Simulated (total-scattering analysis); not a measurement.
# Amorphous 67TiO₂–33SnO₂ (mol %) quenched at different rates

Shown are three simulated samples of amorphous 67TiO₂–33SnO₂ (mol %) at 300 K that differ in quench rate. The method: classical molecular dynamics, Morse and Coulomb pair potential with partial charges (Pedone, Malavasi, Menziani, Cormack and Segre, J. Phys. Chem. B 110, 11780 (2006)). Each curve is an average over some 8 ps.

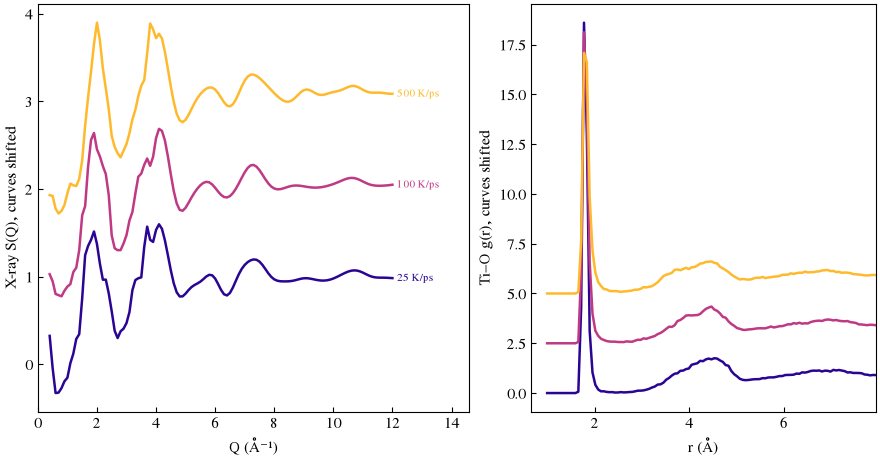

| quench rate (K/ps) | density (g/cm³) | highest peak of S(Q) (Å⁻¹) | S there | Ti–O distance (Å) | O around Ti up to 2.5 Å | potential energy (meV/atom, from the lowest) |
| --- | --- | --- | --- | --- | --- | --- |
| 25 | 3.45 | 4.11 | 1.60 | 1.79 | 4.1 | 7 |
| 100 | 3.72 | 4.13 | 1.63 | 1.79 | 4.2 | 0 |
| 500 | 3.99 | 3.84 | 1.81 | 1.80 | 4.3 | 4 |

The energy doesn't change in a clear way with the cooling rate. Even 25 K/ps, the slowest rate here, is millions of times faster than melt spinning. S(Q) may fall below zero in this (Faber–Ziman) form, because a smooth part from the difference between the atoms, ⟨f²⟩ − ⟨f⟩², is taken off first.

Measured cost of this study's runs, whether or not they are used above (LAMMPS, Ti111Sn55O332, 498 atoms), all on 1 thread of Intel Xeon Platinum 8488C (Sapphire Rapids), shared host:

| run | wall time |
| --- | --- |
| dynamics of 14800 steps in all | 38 s |
| dynamics of 27599 steps in all | 73 s |
| dynamics of 56092 steps in all | 2.4 min |
